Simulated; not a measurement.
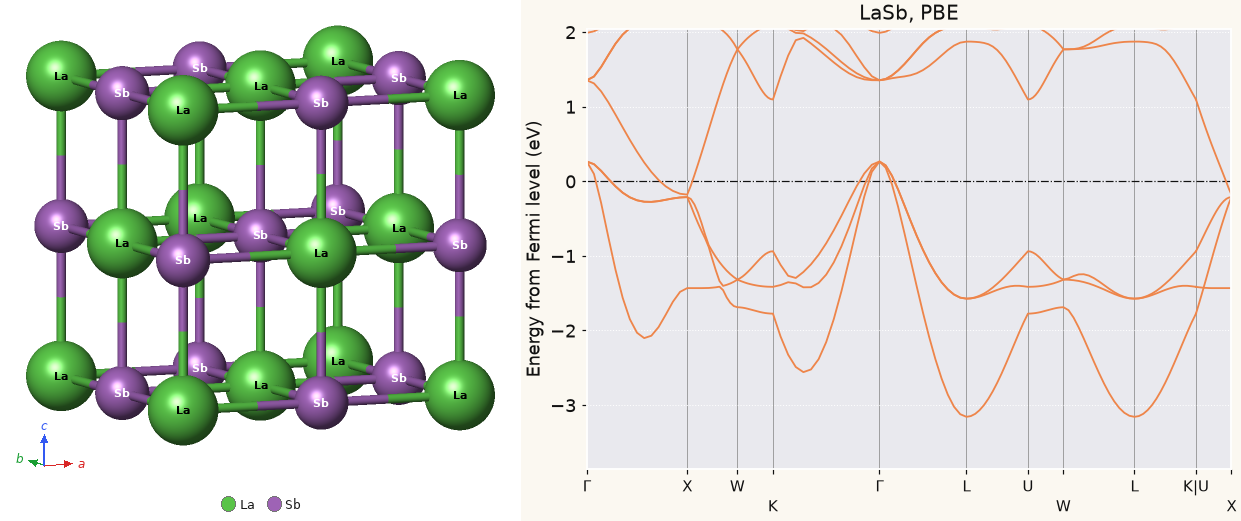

Band structure, beside the structure. Energies are counted from the Fermi level.

The input:

```yaml
crystal:
  lattice:
    - [0.0, 3.245, 3.245]
    - [3.245, 0.0, 3.245]
    - [3.245, 3.245, 0.0]
  atoms:
    - { symbol: La, position: [0.0, 0.0, 0.0] }
    - { symbol: Sb, position: [0.5, 0.5, 0.5] }
hamiltonian:
  xc: pbe
  pseudopotentials: { kind: paw }
kpoints:
  mp_grid: { grid: [7, 7, 7] }
  band_path:
    path:
      - [[0.0, 0.0, 0.0], [0.5, 0.0, 0.5], [0.5, 0.25, 0.75], [0.375, 0.375, 0.75], [0.0, 0.0, 0.0], [0.5, 0.5, 0.5], [0.625, 0.25, 0.625], [0.5, 0.25, 0.75], [0.5, 0.5, 0.5], [0.375, 0.375, 0.75]]
      - [[0.625, 0.25, 0.625], [0.5, 0.0, 0.5]]
    npoints: 14
scf:
  occupations: { method: fermi_dirac, width: 0.05 }
  n_extra_bands: 6
output:
  forces: true
  stress: true
  eigenvalues: true
  fatbands: false
```

System: rocksalt LaSb, space group Fm-3m, 2 atoms in the primitive cell.

Computed with an electronic-structure code: PBE, built-in PAW, no spin polarisation, no spin-orbit coupling, 7×7×7 k mesh, 420 eV cutoff, Fermi-Dirac smearing of 0.05 eV.

Metal, semiconductor or insulator?

A metal: 4 bands cross the Fermi level along this path.

On which lines of the path do bands cross the Fermi level?

Bands cross the Fermi level on Γ–X, X–W, K–Γ, Γ–L and U–X, and not on W–K, L–U, U–W, W–L and L–K.

Spin-orbit coupling is left out, which matters for La and Sb.

Timing: the PBE band structure behind this (2 atoms in its input) needed 2.4 s of wall time on 2 threads of Intel Xeon Platinum 8488C (Sapphire Rapids), with a peak memory of 0.43 GiB. Launch command: `dft run input.yaml --threads 2 --pin off --max-ram 5632MiB --backend cpu --events-out ev --progress --plain --runs-dir out`. The host was shared, and the program was a development build.
